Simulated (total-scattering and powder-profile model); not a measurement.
# What X-rays and neutrons weigh differently in Na₂Zn₂O₃

Na₂Zn₂O₃ (space group P4₃2₁2, No. 96), with a = 6.157 Å and c = 9.343 Å (computed by DFT). Both functions were computed from this structure, cut at Q = 27 Å⁻¹.

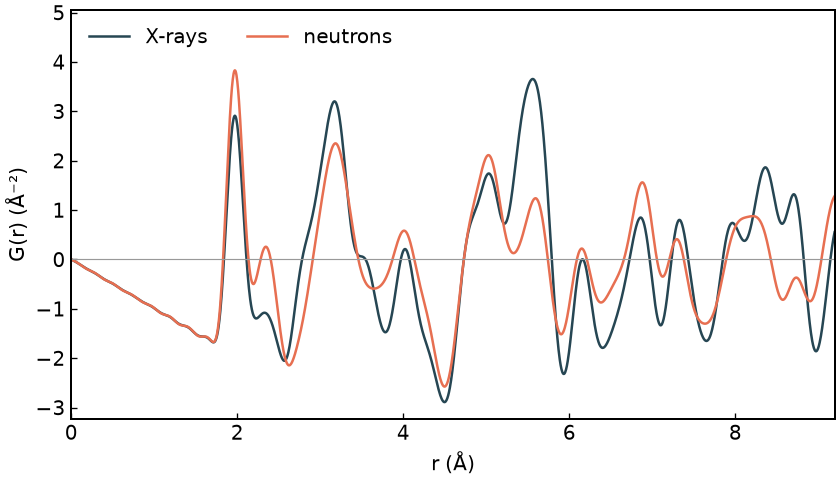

Every pair of atoms contributes at the same distance to both curves, but not with the same weight, since it counts by the product of what both atoms scatter. Zn–Zn pairs, nearest at 2.76 Å, have a weight of 3.92 with X-rays and 1.22 with neutrons (1 would be a pair of average scatterers). X-rays weigh atoms by their electrons (Zn 30, Na 11 and O 8), neutrons by nuclear scattering lengths (Zn 5.7 fm, Na 3.6 fm and O 5.8 fm). The structure is taken as given: this run doesn't tell whether it is the form that the compound takes at room conditions.
